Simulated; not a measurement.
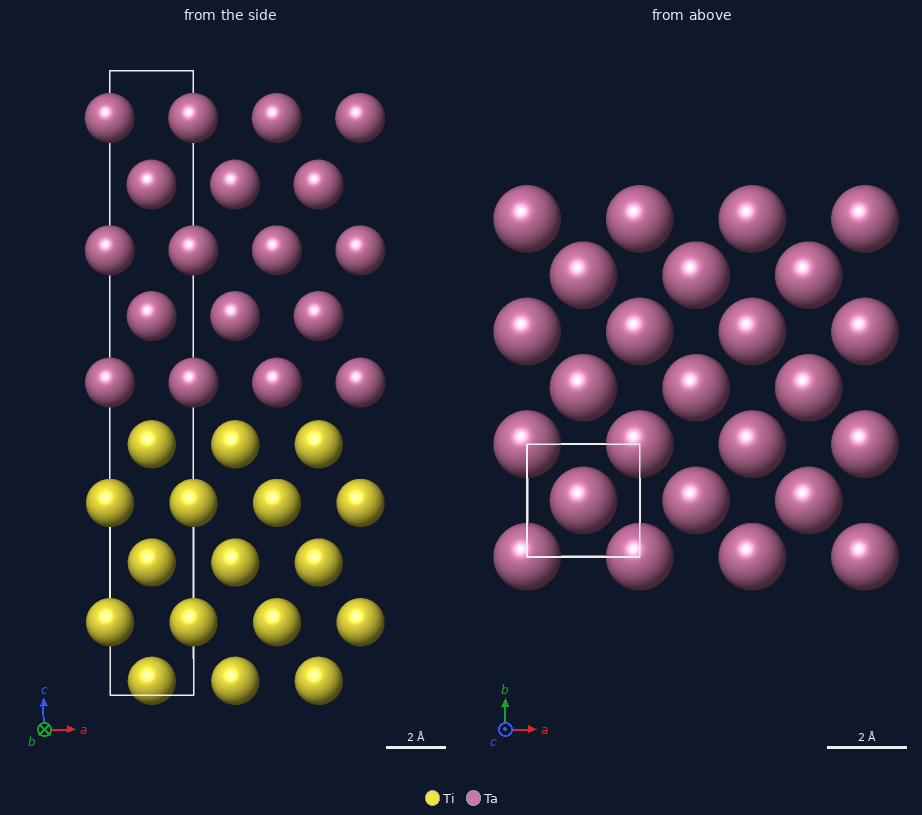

A spheres-only picture of a periodic stack of two materials, seen from the side and from above; the box is the simulation cell in a reduced setting, and 3×3 cells are drawn in the plane (a layer on the cell's face shows at both ends).

**Which crystals and which planes make up the interface?**

Ti (1 0 0) (Fm-3m, 5 atoms) and Ta (1 0 0) (Fm-3m, 5 atoms).

**Give the in-plane cell and the period of the stack.**

The in-plane vectors are 2.87 and 2.87 Å long, those of Ti, to which Ta is strained; the stack repeats after 21.5 Å.

The atoms and the stacking vector were relaxed with DFT PBEsol, scalar-relativistic, plane waves, PAW, the in-plane cell held. The two parents, named as they started, are listed structures, not always the stable forms, and thin layers can change their stacking on relaxation.

Timing: the PBEsol cell relaxation behind this (10 atoms in its input) took 4.5 min of wall time on one thread (processor not recorded). The program was a development build.
